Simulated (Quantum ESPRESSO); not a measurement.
# Grüneisen parameters and expansion of CdSe (F-43m), part 4 of 6

Aim: how the vibrations of CdSe shift with volume, and the expansion that follows. The starting cell is a computed one from a database.

Quantum ESPRESSO 7.5; DFT LDA, scalar-relativistic, plane waves, GBRV ultrasoft pseudopotentials.

So far. Step 3 (Relaxation): After the last step pw.x solved the final cell once more on a basis chosen for it, which moves the energy without moving the atoms. Step 4 (Self-consistent run): On a basis chosen for the relaxed cell the pressure is -0.14 GPa, small enough for phonons.

## Step 5: Forces on a displaced cell

System of this step: CdSe. The structure is monoclinic, space group Cm (No. 8). Conventional cell: a = 14.734 Å, b = 8.507 Å, c = 8.507 Å, α = 90.00°, β = 125.26°, γ = 90.00°. Nearest to Cd lie 4 Se at 2.59 to 2.62 Å. Cd has 4 Se at 2.60 Å nearest. Nearest to Cd lie 4 Se at 2.60 Å. Nearest to Cd lie 4 Se at 2.60 Å. Farther neighbours and most contacts between anions are not listed.

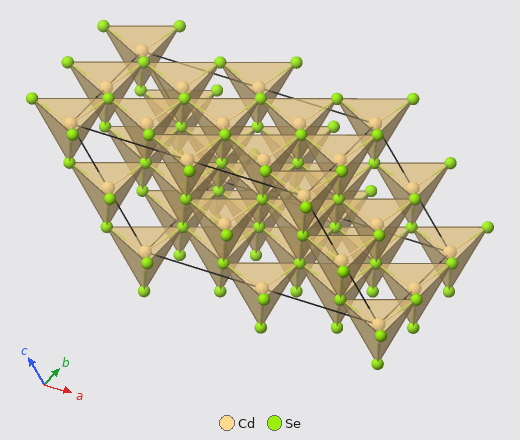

The cell of this step (cadmium orange, selenium green). Some periodic images of atoms are drawn too.

The input, disp-00001.in:

```
&control
   calculation = 'scf'
   prefix = 'x'
   outdir = './tmp'
   pseudo_dir = './pseudo'
   tprnfor = .true.
   disk_io = 'none'
/
&system
   ibrav = 0
   nat = 16
   ntyp = 2
   ecutwfc = 40.0
   ecutrho = 240.0
   occupations = 'smearing'
   smearing = 'gaussian'
   degauss = 0.002
/
&electrons
   conv_thr = 1.0d-11
   mixing_beta = 0.7
   electron_maxstep = 100
/
ATOMIC_SPECIES
 Cd    112.4140  Cd.upf
 Se     78.9710  Se.upf
CELL_PARAMETERS angstrom
     0.000000000    6.015022904    6.015022904
     6.015022904    0.000000000    6.015022904
     6.015022904    6.015022904    0.000000000
ATOMIC_POSITIONS crystal
 Cd     0.002351136   0.000000000   0.000000000
 Cd     0.500000000   0.000000000   0.000000000
 Cd     0.000000000   0.500000000   0.000000000
 Cd     0.500000000   0.500000000   0.000000000
 Cd     0.000000000   0.000000000   0.500000000
 Cd     0.500000000   0.000000000   0.500000000
 Cd     0.000000000   0.500000000   0.500000000
 Cd     0.500000000   0.500000000   0.500000000
 Se     0.375000000   0.375000000   0.375000000
 Se     0.875000000   0.375000000   0.375000000
 Se     0.375000000   0.875000000   0.375000000
 Se     0.875000000   0.875000000   0.375000000
 Se     0.375000000   0.375000000   0.875000000
 Se     0.875000000   0.375000000   0.875000000
 Se     0.375000000   0.875000000   0.875000000
 Se     0.875000000   0.875000000   0.875000000
K_POINTS automatic
 4 4 4 0 0 0
```

Command:

```console
$ OMP_NUM_THREADS=1 mpirun -n 4 pw.x -nk 4 -in disp-00001.in > disp-00001.out
```

The log of the run:

```text
[banner, memory and clock lines left out]
Program PWSCF v.7.5

     Message from routine setup:
     using ibrav=0 with symmetry is DISCOURAGED, use correct ibrav instead

     G-vector sticks info

     bravais-lattice index     =            0
     lattice parameter (alat)  =      16.0750  a.u.
     unit-cell volume          =    2937.2334 (a.u.)^3
     number of atoms/cell      =           16
     number of atomic types    =            2
     number of electrons       =       144.00
     number of Kohn-Sham states=           86
     kinetic-energy cutoff     =      40.0000  Ry
     charge density cutoff     =     240.0000  Ry
     scf convergence threshold =      1.0E-11
     mixing beta               =       0.7000
     number of iterations used =            8  plain     mixing
     Exchange-correlation= SLA  PZ   NOGX NOGC
                           (   1   1   0   0   0   0   0)

     celldm(1)=  16.075006  celldm(2)=   0.000000  celldm(3)=   0.000000
     celldm(4)=   0.000000  celldm(5)=   0.000000  celldm(6)=   0.000000

     crystal axes: (cart. coord. in units of alat)
               a(1) = (   0.000000   0.707107   0.707107 )
               a(2) = (   0.707107   0.000000   0.707107 )
               a(3) = (   0.707107   0.707107   0.000000 )

     reciprocal axes: (cart. coord. in units 2 pi/alat)
               b(1) = ( -0.707107  0.707107  0.707107 )
               b(2) = (  0.707107 -0.707107  0.707107 )
               b(3) = (  0.707107  0.707107 -0.707107 )

     PseudoPot. # 1 for Cd read from file:
     ./pseudo/Cd.upf
     Pseudo is Ultrasoft + core correction, Zval = 12.0
     Using radial grid of  889 points,  6 beta functions with:
                l(1) =   0
                l(2) =   0
                l(3) =   1
                l(4) =   1
                l(5) =   2
                l(6) =   2
     Q(r) pseudized with  6 coefficients,  rinner =    1.000   1.000   1.000
                                                       1.000   1.000

     PseudoPot. # 2 for Se read from file:
     ./pseudo/Se.upf
     Pseudo is Ultrasoft + core correction, Zval =  6.0
     Using radial grid of  877 points,  6 beta functions with:
                l(1) =   0
                l(2) =   0
                l(3) =   1
                l(4) =   1
                l(5) =   2
                l(6) =   2
     Q(r) pseudized with  8 coefficients,  rinner =    1.300   1.300   1.300
                                                       1.300   1.300

     atomic species   valence    mass     pseudopotential
     Cd               12.00   112.41400     Cd( 1.00)
     Se                6.00    78.97100     Se( 1.00)

      2 Sym. Ops. (no inversion) found

   Cartesian axes

     site n.     atom                  positions (alat units)
         1        Cd     tau(   1) = (   0.0000000   0.0016625   0.0016625  )
         2        Cd     tau(   2) = (   0.0000000   0.3535534   0.3535534  )
         3        Cd     tau(   3) = (   0.3535534   0.0000000   0.3535534  )
         4        Cd     tau(   4) = (   0.3535534   0.3535534   0.7071068  )
         5        Cd     tau(   5) = (   0.3535534   0.3535534   0.0000000  )
         6        Cd     tau(   6) = (   0.3535534   0.7071068   0.3535534  )
         7        Cd     tau(   7) = (   0.7071068   0.3535534   0.3535534  )
         8        Cd     tau(   8) = (   0.7071068   0.7071068   0.7071068  )
         9        Se     tau(   9) = (   0.5303301   0.5303301   0.5303301  )
        10        Se     tau(  10) = (   0.5303301   0.8838835   0.8838835  )
        11        Se     tau(  11) = (   0.8838835   0.5303301   0.8838835  )
        12        Se     tau(  12) = (   0.8838835   0.8838835   1.2374369  )
        13        Se     tau(  13) = (   0.8838835   0.8838835   0.5303301  )
        14        Se     tau(  14) = (   0.8838835   1.2374369   0.8838835  )
        15        Se     tau(  15) = (   1.2374369   0.8838835   0.8838835  )
        16        Se     tau(  16) = (   1.2374369   1.2374369   1.2374369  )

     number of k points=    24  Gaussian smearing, width (Ry)=  0.0020
                       cart. coord. in units 2pi/alat
        k(    1) = (   0.0000000   0.0000000   0.0000000), wk =   0.0312500
        k(    2) = (   0.1767767   0.1767767  -0.1767767), wk =   0.1250000
        k(    3) = (  -0.3535534  -0.3535534   0.3535534), wk =   0.0625000
        k(    4) = (   0.3535534   0.0000000   0.0000000), wk =   0.0625000
        k(    5) = (  -0.1767767  -0.5303301   0.5303301), wk =   0.1250000
        k(    6) = (   0.0000000  -0.3535534   0.3535534), wk =   0.0625000
        k(    7) = (  -0.7071068   0.0000000   0.0000000), wk =   0.0312500
        k(    8) = (  -0.7071068   0.3535534   0.0000000), wk =   0.1250000
        k(    9) = (  -0.1767767   0.1767767   0.1767767), wk =   0.0625000
        k(   10) = (   0.1767767   0.1767767   0.1767767), wk =   0.0625000
        k(   11) = (   0.3535534  -0.3535534  -0.3535534), wk =   0.0312500
        k(   12) = (  -0.3535534  -0.3535534  -0.3535534), wk =   0.0312500
        k(   13) = (   0.0000000   0.3535534  -0.0000000), wk =   0.1250000
        k(   14) = (   0.1767767  -0.5303301  -0.5303301), wk =   0.0625000
        k(   15) = (  -0.5303301  -0.1767767  -0.5303301), wk =   0.1250000
        k(   16) = (   0.5303301   0.1767767  -0.5303301), wk =   0.1250000
        k(   17) = (  -0.5303301   0.1767767   0.5303301), wk =   0.1250000
        k(   18) = (   0.5303301  -0.1767767   0.5303301), wk =   0.1250000
        k(   19) = (  -0.1767767  -0.5303301  -0.5303301), wk =   0.0625000
        k(   20) = (   0.0000000  -0.3535534  -0.3535534), wk =   0.0625000
        k(   21) = (  -0.3535534  -0.0000000  -0.3535534), wk =   0.1250000
        k(   22) = (   0.3535534  -0.0000000  -0.3535534), wk =   0.1250000
        k(   23) = (  -0.0000000  -0.7071068   0.0000000), wk =   0.0625000
        k(   24) = (   0.3535534  -0.7071068   0.0000000), wk =   0.0625000

     Dense  grid:   184493 G-vectors     FFT dimensions: (  80,  80,  80)

     Smooth grid:   100373 G-vectors     FFT dimensions: (  72,  72,  72)

     Check: negative core charge=   -0.000001

     Initial potential from superposition of free atoms

     starting charge     139.9993, renormalised to     144.0000

     negative rho (up, down):  1.757E-01 0.000E+00
     Starting wfcs are  104 randomized atomic wfcs

     per-process dynamical memory:   265.0 Mb

     Self-consistent Calculation

     iteration #  1     ecut=    40.00 Ry     beta= 0.70
     Davidson diagonalization with overlap
     ethr =  1.00E-02,  avg # of iterations =  2.2

[...]
total energy              =   -1262.29128169 Ry
     estimated scf accuracy    <          1.5E-10 Ry

     iteration # 13     ecut=    40.00 Ry     beta= 0.70
     Davidson diagonalization with overlap
     ethr =  1.07E-13,  avg # of iterations =  4.1

     negative rho (up, down):  1.753E-01 0.000E+00

     total energy              =   -1262.29128169 Ry
     estimated scf accuracy    <          4.4E-11 Ry

     iteration # 14     ecut=    40.00 Ry     beta= 0.70
     Davidson diagonalization with overlap
     ethr =  1.00E-13,  avg # of iterations =  1.0

     negative rho (up, down):  1.753E-01 0.000E+00

     End of self-consistent calculation

          k = 0.0000 0.0000 0.0000 ( 12507 PWs)   bands (ev):

    -7.4735  -7.0686  -7.0549  -7.0549  -7.0438  -6.9305  -6.9230  -6.9132
    -2.6155  -2.6138  -2.6122  -2.5136  -2.5113  -2.5106  -2.5099  -2.5097
    -2.5090  -2.5083  -2.5063  -2.4174  -2.4174  -2.4172  -2.3224  -2.3206
    -2.3200  -2.3200  -2.3195  -2.3179  -2.1946  -2.1945  -2.1690  -2.1687
    -2.1683  -2.1681  -2.1680  -2.1679  -2.1675  -2.1675  -2.1282  -2.1280
    -2.1279  -1.8826  -1.8807  -1.8806  -1.8786  -1.8183  -1.8170  -1.8155
     0.7042   0.7134   0.7135   0.7225   1.0792   1.0793   1.0796   3.3940
     3.3960   3.3991   3.3992   3.4022   3.4043   4.5921   4.5977   4.5985
     4.5996   4.6039   4.6049   4.6056   4.6113   5.4270   5.4284   5.4297
     5.7923   7.6087   7.6123   7.6124   7.6160   8.2864   8.2962   8.3058
     9.0508   9.0509   9.0509  11.1972  11.1985  11.2002

          k = 0.1768 0.1768-0.1768 ( 12530 PWs)   bands (ev):

    -7.4139  -7.1191  -7.0458  -7.0365  -7.0285  -6.9505  -6.9433  -6.9331
    -2.5963  -2.5938  -2.5669  -2.5211  -2.5197  -2.5010  -2.4993  -2.4975
    -2.4834  -2.4814  -2.4793  -2.4217  -2.4208  -2.4198  -2.3472  -2.3455
    -2.3440  -2.3234  -2.3225  -2.3216  -2.2025  -2.2016  -2.2012  -2.1956
    -2.1947  -2.1786  -2.1781  -2.1657  -2.1653  -2.1650  -2.1391  -2.1389
    -2.1388  -2.0944  -1.8727  -1.8713  -1.8699  -1.8284  -1.8272  -1.8258
[...]
9.4610   9.4628   9.4646  10.9801  11.0998  11.1065

          k =-0.3536-0.3536 0.3536 ( 12548 PWs)   bands (ev):

[...]
10.4616  10.4667  10.4708  10.4708  10.4748  10.4798

          k = 0.3536 0.0000 0.0000 ( 12543 PWs)   bands (ev):

[...]
9.1476   9.6405   9.6406  10.4636  11.2478  11.2534

          k =-0.1768-0.5303 0.5303 ( 12543 PWs)   bands (ev):

[...]
9.5860  10.2740  10.4823  10.4836  10.6485  10.6513

          k = 0.0000-0.3536 0.3536 ( 12564 PWs)   bands (ev):

[...]
9.6492   9.6508  10.4957  10.6955  10.7543  10.8750

          k =-0.7071 0.0000 0.0000 ( 12558 PWs)   bands (ev):

[...]
10.4437  10.4438  10.4889  10.4890  11.1191  11.1277

          k =-0.7071 0.3536 0.0000 ( 12568 PWs)   bands (ev):

[...]
10.1265  10.1316  10.1320  10.1372  10.7691  10.7784

          k =-0.1768 0.1768 0.1768 ( 12530 PWs)   bands (ev):

[...]
9.4607   9.4610   9.4638  10.9819  11.1025  11.1061

          k = 0.1768 0.1768 0.1768 ( 12530 PWs)   bands (ev):

[...]
9.4617   9.4646   9.4648  10.9787  11.0933  11.1026

          k = 0.3536-0.3536-0.3536 ( 12548 PWs)   bands (ev):

[...]
10.4650  10.4667  10.4696  10.4731  10.4737  10.4830

          k =-0.3536-0.3536-0.3536 ( 12548 PWs)   bands (ev):

[...]
10.4585  10.4678  10.4685  10.4720  10.4749  10.4764

          k = 0.0000 0.3536-0.0000 ( 12543 PWs)   bands (ev):

[...]
9.1476   9.6406   9.6406  10.4635  11.2472  11.2555

          k = 0.1768-0.5303-0.5303 ( 12543 PWs)   bands (ev):

[...]
9.5865  10.2747  10.4823  10.4829  10.6505  10.6550

          k =-0.5303-0.1768-0.5303 ( 12543 PWs)   bands (ev):

[...]
9.5869  10.2737  10.4799  10.4847  10.6446  10.6531

          k = 0.5303 0.1768-0.5303 ( 12543 PWs)   bands (ev):

[...]
9.5845  10.2738  10.4817  10.4856  10.6461  10.6502

          k =-0.5303 0.1768 0.5303 ( 12543 PWs)   bands (ev):

[...]
9.5848  10.2744  10.4811  10.4856  10.6467  10.6554

          k = 0.5303-0.1768 0.5303 ( 12543 PWs)   bands (ev):

[...]
9.5875  10.2743  10.4800  10.4840  10.6497  10.6538

          k =-0.1768-0.5303-0.5303 ( 12543 PWs)   bands (ev):

[...]
9.5856  10.2734  10.4829  10.4836  10.6446  10.6494

          k = 0.0000-0.3536-0.3536 ( 12564 PWs)   bands (ev):

[...]
9.6500   9.6501  10.4956  10.6979  10.7541  10.8748

          k =-0.3536-0.0000-0.3536 ( 12564 PWs)   bands (ev):

[...]
9.6496   9.6505  10.4966  10.6933  10.7522  10.8745

          k = 0.3536-0.0000-0.3536 ( 12564 PWs)   bands (ev):

[...]
9.6496   9.6504  10.4948  10.7025  10.7559  10.8777

          k =-0.0000-0.7071 0.0000 ( 12558 PWs)   bands (ev):

[...]
10.4437  10.4438  10.4844  10.4933  11.1203  11.1249

          k = 0.3536-0.7071 0.0000 ( 12568 PWs)   bands (ev):

[...]
-2.4490  -2.4480  -2.4456  -2.4444  -2.4171  -2.4156  -2.4152  -2.4134
    -2.3407  -2.3393  -2.3368  -2.3355  -2.2361  -2.2357  -2.2327  -2.2326
    -2.1920  -2.1918  -2.1891  -2.1889  -2.1882  -2.1879  -2.1850  -2.1845
    -2.1497  -2.1487  -2.1472  -2.1461  -1.7581  -1.7573  -1.7564  -1.7555
     1.2044   1.2094   1.2154   1.2204   2.2358   2.2391   2.2408   2.2440
     2.7572   2.7638   2.7665   2.7733   3.8248   3.8283   3.8296   3.8322
     3.8729   3.8762   3.8809   3.8848   4.5685   4.5749   4.5787   4.5854
     8.7700   8.7745   8.7769   8.7814   9.7327   9.7357   9.7369   9.7398
    10.1295  10.1310  10.1325  10.1342  10.7661  10.7733

     the Fermi energy is     5.6553 ev

!    total energy              =   -1262.29128169 Ry
     estimated scf accuracy    <          9.2E-12 Ry
     smearing contrib. (-TS)   =      -0.00000000 Ry
     internal energy E=F+TS    =   -1262.29128169 Ry

     The total energy is F=E-TS. E is the sum of the following terms:
     one-electron contribution =    -319.47474832 Ry
     hartree contribution      =     265.69744306 Ry
     xc contribution           =    -546.40760069 Ry
     ewald contribution        =    -662.10637574 Ry

     convergence has been achieved in  14 iterations

     negative rho (up, down):  1.753E-01 0.000E+00

     Forces acting on atoms (cartesian axes, Ry/au):

     atom    1 type  1   force =     0.00015381   -0.00329006   -0.00329006
     atom    2 type  1   force =    -0.00000317    0.00047947    0.00047947
     atom    3 type  1   force =     0.00025087   -0.00028544    0.00022812
     atom    4 type  1   force =    -0.00025028    0.00022954   -0.00028332
     atom    5 type  1   force =     0.00025087    0.00022812   -0.00028544
     atom    6 type  1   force =    -0.00025028   -0.00028332    0.00022954
     atom    7 type  1   force =     0.00000072   -0.00002176   -0.00002176
     atom    8 type  1   force =    -0.00000025    0.00005407    0.00005407
     atom    9 type  2   force =     0.00002090    0.00000193    0.00000193
     atom   10 type  2   force =    -0.00002025    0.00000216    0.00000216
     atom   11 type  2   force =     0.00000009   -0.00001837   -0.00001865
     atom   12 type  2   force =    -0.00000944   -0.00002832   -0.00000751
     atom   13 type  2   force =     0.00000009   -0.00001865   -0.00001837
     atom   14 type  2   force =    -0.00000944   -0.00000751   -0.00002832
     atom   15 type  2   force =    -0.00156487    0.00153284    0.00153284
     atom   16 type  2   force =     0.00143063    0.00142530    0.00142530

     Total force =     0.006015     Total SCF correction =     0.000004
     Message from routine punch:
     Nothing written, as per user request (disk_io='none')
```

Wall time 6.9 min (4 MPI ranks of Intel Xeon at 2.70GHz, shared host).

This step gave:

```yaml
gap_on_the_k_mesh: 0.3626 eV
```

Force by atom:

| atom | x (eV/Å) | y (eV/Å) | z (eV/Å) | size |
| --- | --- | --- | --- | --- |
| Cd1 | 0.004 | -0.085 | -0.085 | 0.120 |
| Cd2 | 0.000 | 0.012 | 0.012 | 0.017 |
| Cd3 | 0.006 | -0.007 | 0.006 | 0.011 |
| Cd4 | -0.006 | 0.006 | -0.007 | 0.011 |
| Cd5 | 0.006 | 0.006 | -0.007 | 0.011 |
| Cd6 | -0.006 | -0.007 | 0.006 | 0.011 |
| Cd7 | 0.000 | -0.001 | -0.001 | 0.001 |
| Cd8 | 0.000 | 0.001 | 0.001 | 0.002 |
| Se9 | 0.001 | 0.000 | 0.000 | 0.001 |
| Se10 | -0.001 | 0.000 | 0.000 | 0.001 |
| Se11 | 0.000 | 0.000 | 0.000 | 0.001 |
| Se12 | 0.000 | -0.001 | 0.000 | 0.001 |
| Se13 | 0.000 | 0.000 | 0.000 | 0.001 |
| Se14 | 0.000 | 0.000 | -0.001 | 0.001 |
| Se15 | -0.040 | 0.039 | 0.039 | 0.069 |
| Se16 | 0.037 | 0.037 | 0.037 | 0.064 |

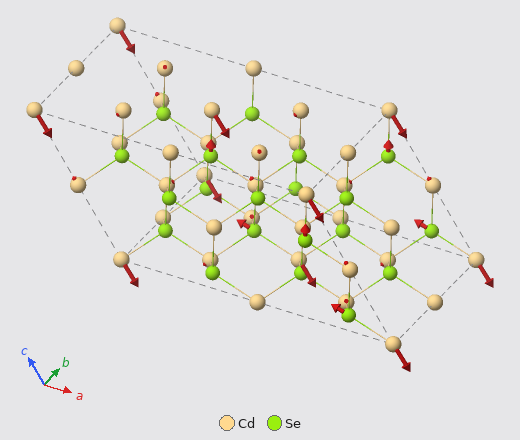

Force as arrows, the longest 0.120 eV/Å. Bonds to atoms that aren't drawn are left out. Some periodic images of atoms are drawn too.

## Step 6: A displaced supercell

One atom (for the harmonic constants) or a pair of atoms (for the cubic ones) is moved by a few hundredths of an ångström; the forces on all atoms give a column of force constants. The threshold is tight because the forces are small.

disp-00002.in, as its differences from disp-00001.in of step 5:

```diff
@@ -31,3 +31,3 @@
 ATOMIC_POSITIONS crystal
- Cd     0.002351136   0.000000000   0.000000000
+ Cd     0.000000000   0.000000000   0.000000000
  Cd     0.500000000   0.000000000   0.000000000
@@ -39,3 +39,3 @@
  Cd     0.500000000   0.500000000   0.500000000
- Se     0.375000000   0.375000000   0.375000000
+ Se     0.377351136   0.375000000   0.375000000
  Se     0.875000000   0.375000000   0.375000000
```

Command:

```console
$ OMP_NUM_THREADS=1 mpirun -n 4 pw.x -nk 4 -in disp-00002.in > disp-00002.out
```

The log of the run:

```text
[banner, memory and clock lines left out]
Program PWSCF v.7.5

     Message from routine setup:
     using ibrav=0 with symmetry is DISCOURAGED, use correct ibrav instead

     G-vector sticks info

     bravais-lattice index     =            0
     lattice parameter (alat)  =      16.0750  a.u.
     unit-cell volume          =    2937.2334 (a.u.)^3
     number of atoms/cell      =           16
     number of atomic types    =            2
[...]
atom    2 type  1   force =    -0.00002041    0.00000207    0.00000207
     atom    3 type  1   force =     0.00000077   -0.00001755   -0.00001897
[...]
atom   15 type  2   force =     0.00000092   -0.00002528   -0.00002528
     atom   16 type  2   force =    -0.00000003    0.00000055    0.00000055

     Total force =     0.007003     Total SCF correction =     0.000002
     Message from routine punch:
     Nothing written, as per user request (disk_io='none')
[key lines of the parts left out:]
!    total energy              =   -1262.29125932 Ry
the Fermi energy is     5.6561 ev
convergence has been achieved in  14 iterations
```

Elapsed: 7.1 min, on 4 MPI ranks.

At this level the gap is 0.36 eV on the k-mesh of the self-consistent run, which can miss the band edges.

[end of part 4 of 6]

[Logs are printed without paths, hosts, clocks, repeated set-up lines and the standing remarks that a program may print on its own settings, such as how far it seeks lower states.]

[Hosts, paths, dates, database ids (printed as entryN), source tags and the programs' standing remarks are cut or masked in the printed files.]

[A step with changed settings may run another functional than the one named; its input shows which.]

[Of the runs on displaced cells, only some may be shown.]
